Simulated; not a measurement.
# C2H5BS: a spread of methods and bases, part 2 of 2

Gaussian basis; the settings change from run to run. Earlier steps stand in the parts before.

## Step 7: B3LYP/cc-pVDZ

This run has a grid of angular degree 11, D3(BJ) dispersion.

The input, in.yaml:

```yaml
crystal:
  periodic: [false, false, false]
  atoms:
    - {symbol: C, position_ang: [-0.366106, 1.115642, -0.793602]}
    - {symbol: B, position_ang: [-0.067366, -0.263892, -0.170528]}
    - {symbol: C, position_ang: [0.496552, -1.038283, 1.028381]}
    - {symbol: S, position_ang: [-0.175281, -1.992909, -0.423454]}
    - {symbol: H, position_ang: [-0.826441, 1.064380, -1.780352]}
    - {symbol: H, position_ang: [-1.022519, 1.686826, -0.128166]}
    - {symbol: H, position_ang: [0.560167, 1.695798, -0.866996]}
    - {symbol: H, position_ang: [-0.077958, -1.161677, 1.942707]}
    - {symbol: H, position_ang: [1.567452, -1.152084, 1.175009]}
basis:
  gaussian: {orbitals: cc-pVDZ, final_grid: {core_spheres: 5, valence_spheres: 4, degree: 11}}
hamiltonian: {xc: {name: B3LYP}, dispersion: d3bj}
```

The run is started by

```console
$ dft run in.yaml --threads 2 --pin off --events-out ev --progress --plain --max-ram 4352MiB
```

What it wrote, cut to the lines that bear on the results:

```text
Functional definition: B3LYP
  name "B3LYP"
  cite "Stephens, Devlin, Chabalowski & Frisch, J. Phys. Chem. 98, 11623 (1994) doi:10.1021/j100096a001"
  cite "Becke, Phys. Rev. A 38, 3098 (1988) doi:10.1103/PhysRevA.38.3098"
  cite "Lee, Yang & Parr, Phys. Rev. B 37, 785 (1988) doi:10.1103/PhysRevB.37.785"
  cite "Vosko, Wilk & Nusair, Can. J. Phys. 58, 1200 (1980) doi:10.1139/p80-159"
[...]
801 factors; integrals over basis functions are off by at most 1.2e-3 eV
[...]
mean field -13668.14248852 eV, -502.2949718535 hartree, gradient 4.9e-5 eV, S^2 0.000000; 0 other end points of the search recorded, 0 dependent functions left out
reference -13668.14258902 eV, -502.2949755468 hartree; 19, 19 occupied and 66, 66 virtual orbitals, 801 factors
Total energy: -13668.44345799 eV, -502.3060322774 hartree
```

It took 0.55 s on 2 threads of AMD EPYC 9B14, shared host.

## Step 8: r2SCAN0/STO-3G

Options: charge +1, multiplicity 2, density fitting with def2-universal-jkfit, a point charge of -1.00 e beside it, the search for lower states set to full.

in.yaml: that of step 7 with these lines changed.

```diff
@@ -13,3 +13,7 @@
 basis:
-  gaussian: {orbitals: cc-pVDZ, final_grid: {core_spheres: 5, valence_spheres: 4, degree: 11}}
-hamiltonian: {xc: {name: B3LYP}, dispersion: d3bj}
+  gaussian: {orbitals: STO-3G, fitting: {mean_field: def2-universal-jkfit}, point_charges: [{charge: -1.00, position_ang: [5.463, 0.094, 0.890]}]}
+total_charge: 1
+magnetization: {spin_polarized: true, initial_magnetization: 1}
+hamiltonian: {xc: {name: r2SCAN0}}
+scf: {lower_state_search: full}
+output: {forces: true}
```

The command is unchanged.

What it wrote, cut to the lines that bear on the results:

```text
Functional definition: r2SCAN0
  name "r2SCAN0"
  cite "Bursch, Neugebauer, Ehlert & Grimme, J. Chem. Phys. 156, 134105 (2022) doi:10.1063/5.0086040"
  cite "Furness, Kaplan, Ning, Perdew & Sun, J. Phys. Chem. Lett. 11, 8208 (2020) doi:10.1021/acs.jpclett.0c02405"
  cite "Furness, Kaplan, Ning, Perdew & Sun, J. Phys. Chem. Lett. 11, 9248 (2020) doi:10.1021/acs.jpclett.0c03077"
  parent r2scan
[...]
443 factors; integrals over basis functions are off by at most 8.7e-3 eV
[...]
mean field -13506.73242255 eV, -496.3632613367 hartree, gradient 4.7e-5 eV, S^2 0.754747; 5 other end points of the search recorded, 0 dependent functions left out
[...]
reference -13506.73242746 eV, -496.3632615170 hartree; 19, 18 occupied and 10, 11 virtual orbitals, 443 factors
Total energy: -13506.73242746 eV, -496.3632615170 hartree
Atom 0 at    -0.366106     1.115642    -0.793602 Å, force    -0.218163    -0.926097    -0.061895 eV/Å
Atom 1 at    -0.067366    -0.263892    -0.170528 Å, force     0.799554     4.680134     1.085846 eV/Å
Atom 2 at     0.496552    -1.038283     1.028381 Å, force    -0.988240     0.518048    -1.459458 eV/Å
Atom 3 at    -0.175281    -1.992909    -0.423454 Å, force     0.011785    -3.903735    -0.250909 eV/Å
Atom 4 at    -0.826441     1.064380    -1.780352 Å, force    -0.043711     0.019623    -0.118498 eV/Å
Atom 5 at    -1.022519     1.686826    -0.128166 Å, force    -0.067451     0.074068     0.187931 eV/Å
Atom 6 at     0.560167     1.695798    -0.866996 Å, force     0.310614     0.036630     0.080349 eV/Å
Atom 7 at    -0.077958    -1.161677     1.942707 Å, force    -0.308967    -0.262895     0.531066 eV/Å
Atom 8 at     1.567452    -1.152084     1.175009 Å, force     0.955302    -0.129457     0.065406 eV/Å
Dipole moment:     0.164647    -0.176631     0.183477 e Å
```

Wall time 2.6 s (2 threads of AMD EPYC 9B14, shared host).

Largest force 4.871 eV/Å, ⟨S²⟩ 0.755.

## Step 9: SPW92/cc-pVTZ-DK

This run has atoms shaken by 0.15 Å, high accuracy.

The input, in.yaml:

```yaml
crystal:
  periodic: [false, false, false]
  atoms:
    - {symbol: C, position_ang: [-0.349340, 1.105682, -0.687430]}
    - {symbol: B, position_ang: [-0.031199, -0.224010, -0.192275]}
    - {symbol: C, position_ang: [0.527243, -1.069995, 0.964972]}
    - {symbol: S, position_ang: [-0.381090, -1.946930, -0.473663]}
    - {symbol: H, position_ang: [-0.838236, 1.127775, -1.727146]}
    - {symbol: H, position_ang: [-0.922090, 1.631510, 0.146008]}
    - {symbol: H, position_ang: [0.409076, 1.723264, -0.975849]}
    - {symbol: H, position_ang: [-0.292435, -1.307111, 2.195912]}
    - {symbol: H, position_ang: [1.665379, -1.012633, 1.246545]}
basis:
  gaussian: {orbitals: cc-pVTZ-DK}
hamiltonian: {xc: {name: SPW92}}
accuracy: high
```

The command is unchanged.

What it wrote:

```text
Functional definition: SPW92
  name "SPW92"
  cite "Dirac, Proc. Camb. Phil. Soc. 26, 376 (1930) doi:10.1017/S0305004100016108"
  cite "Slater, Phys. Rev. 81, 385 (1951) doi:10.1103/PhysRev.81.385"
  cite "Perdew & Wang, Phys. Rev. B 45, 13244 (1992) doi:10.1103/PhysRevB.45.13244"
  exchange = slater_x
  correlation = pw_c
3418 factors; integrals over basis functions are off by at most 3.5e-9 eV
mean field evaluation 1: about -13613.2779 eV, gradient 8.8e1 eV
mean field evaluation 2: about -13553.6909 eV, gradient 1.5e2 eV
mean field evaluation 4: about -13629.9167 eV, gradient 2.5e1 eV
mean field evaluation 8: about -13631.7058 eV, gradient 5.7e-1 eV
mean field evaluation 16: about -13631.7040 eV, gradient 1.7e-4 eV
mean field -13631.70399251 eV, -500.9558818238 hartree, gradient 6.6e-8 eV, S^2 0.000000; 0 other end points of the search recorded, 0 dependent functions left out
reference -13631.70399605 eV, -500.9558819539 hartree; 19, 19 occupied and 175, 175 virtual orbitals, 3418 factors
Total energy: -13631.70399605 eV, -500.9558819539 hartree
Relativity: scalar
```

Run time: 7 s. Hardware: 2 threads of AMD EPYC 9B14, shared host; peak memory 0.89 GiB.

## Step 10: rPW86-PBE/aug-cc-pVDZ

Options: atoms shaken by 0.15 Å.

The input, in.yaml:

```yaml
crystal:
  periodic: [false, false, false]
  atoms:
    - {symbol: C, position_ang: [-0.504322, 1.324637, -1.037717]}
    - {symbol: B, position_ang: [0.019326, -0.361696, -0.246089]}
    - {symbol: C, position_ang: [0.408798, -1.143414, 0.992528]}
    - {symbol: S, position_ang: [0.248329, -2.259565, -0.563067]}
    - {symbol: H, position_ang: [-0.777045, 1.068308, -1.636481]}
    - {symbol: H, position_ang: [-1.101488, 1.493407, 0.084640]}
    - {symbol: H, position_ang: [0.452812, 1.364227, -0.852424]}
    - {symbol: H, position_ang: [0.089338, -1.297784, 1.916902]}
    - {symbol: H, position_ang: [1.677831, -1.161616, 1.202928]}
basis:
  gaussian: {orbitals: aug-cc-pVDZ}
hamiltonian: {xc: {name: rPW86-PBE}}
output: {forces: true}
```

Launched as before.

What it wrote, cut to the lines that bear on the results:

```text
Functional definition: rPW86-PBE
  name "rPW86-PBE"
  cite "Murray, Lee & Langreth, J. Chem. Theory Comput. 5, 2754 (2009) doi:10.1021/ct900365q"
  cite "Perdew, Burke & Ernzerhof, Phys. Rev. Lett. 77, 3865 (1996) doi:10.1103/PhysRevLett.77.3865"
  parent pbe
[...]
1317 factors; their error is unknown
[...]
mean field -13674.39280266 eV, -502.5246666613 hartree, gradient 2.0e-5 eV, S^2 0.000000; 0 other end points of the search recorded, 0 dependent functions left out
[...]
reference -13674.39300092 eV, -502.5246739475 hartree; 19, 19 occupied and 122, 122 virtual orbitals, 1317 factors
Total energy: -13674.39300092 eV, -502.5246739475 hartree
Atom 0 at    -0.504322     1.324637    -1.037717 Å, force    13.039387    11.895465    44.577958 eV/Å
Atom 1 at     0.019326    -0.361696    -0.246089 Å, force    -1.336560    -0.363942    -1.389220 eV/Å
Atom 2 at     0.408798    -1.143414     0.992528 Å, force     6.545350     0.900082    -3.671652 eV/Å
Atom 3 at     0.248329    -2.259565    -0.563067 Å, force    -0.846643     1.848906     0.216156 eV/Å
Atom 4 at    -0.777045     1.068308    -1.636481 Å, force   -18.916810   -15.983095   -40.089758 eV/Å
Atom 5 at    -1.101488     1.493407     0.084640 Å, force     1.163232     0.166387    -3.730493 eV/Å
Atom 6 at     0.452812     1.364227    -0.852424 Å, force     5.975805     2.120105     0.371361 eV/Å
Atom 7 at     0.089338    -1.297784     1.916902 Å, force    -2.650174    -1.083686     4.175004 eV/Å
Atom 8 at     1.677831    -1.161616     1.202928 Å, force    -2.973587     0.499777    -0.459356 eV/Å
Dipole moment:     0.056177     0.213059     0.244191 e Å
```

Wall time 4.3 s (2 threads of AMD EPYC 9B14, shared host).

Largest force 47.945 eV/Å, dipole 1.58 D.

## Step 11: All runs side by side

| level | charge | multiplicity | geometry | functions | energy (eV) | time |
| --- | --- | --- | --- | --- | --- | --- |
| PBEsol/def2-SVPD | 0 | 1 | relaxed | 127 | -13623.270 | 2.1 s |
| wB97X-V/cc-pVTZ-DK | 0 | 1 | relaxed | 194 | -13697.165 | 7 s |
| wB97/aug-cc-pVDZ | 1 | 2 | shaken | 141 | -13655.652 | 11 s |
| B97/6-31G | 0 | 1 | relaxed, point charge | 50 | -13663.289 | 1.7 s |
| MP2/pcseg-2 | 0 | 1 | relaxed, point charge | 194 | -13646.975 | 2.8 s |
| B3LYP/cc-pVDZ | 0 | 1 | relaxed | 85 | -13668.443 | 0.55 s |
| r2SCAN0/STO-3G | 1 | 2 | relaxed, point charge | 29 | -13506.732 | 2.6 s |
| SPW92/cc-pVTZ-DK | 0 | 1 | shaken | 194 | -13631.704 | 7 s |
| rPW86-PBE/aug-cc-pVDZ | 0 | 1 | shaken | 141 | -13674.393 | 4.3 s |

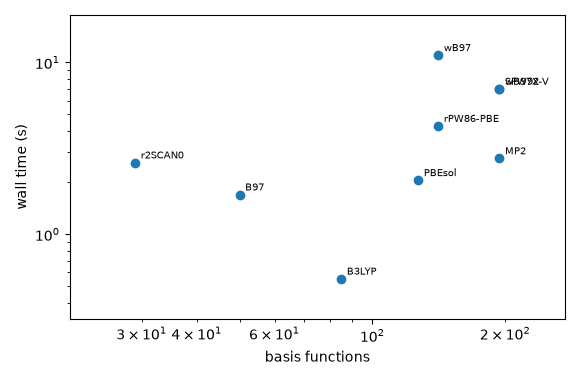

Wall time against the number of basis functions (shared host).

## Step 12: Summary of results

What follows sums up all 2 parts.

| quantity | value |
| --- | --- |
| runs | 9 |
| quickest | B3LYP/cc-pVDZ, 0.55 s |
| slowest | wB97/aug-cc-pVDZ, 11 s |
| spread of total energies, same state and geometry | 73.9 eV |
| dipole, same state and geometry | 1.53 to 1.65 D |

In words: wB97/aug-cc-pVDZ took 20 times as long as B3LYP/cc-pVDZ. The jobs differ in tasks and options as well as level. The totals spread over 74 eV; they can't be compared across methods or bases. Some of these runs are scalar-relativistic and others not, which shifts the totals of all-electron atoms past neon by eV; core potentials, where a basis has them, take the core out of the total altogether. At the PBE0-D4/def2-TZVP geometry and in the same state, runs without warnings or point charges leave forces up to 0.66 eV/Å (PBEsol/def2-SVPD), against 47.9 eV/Å where the atoms were moved.
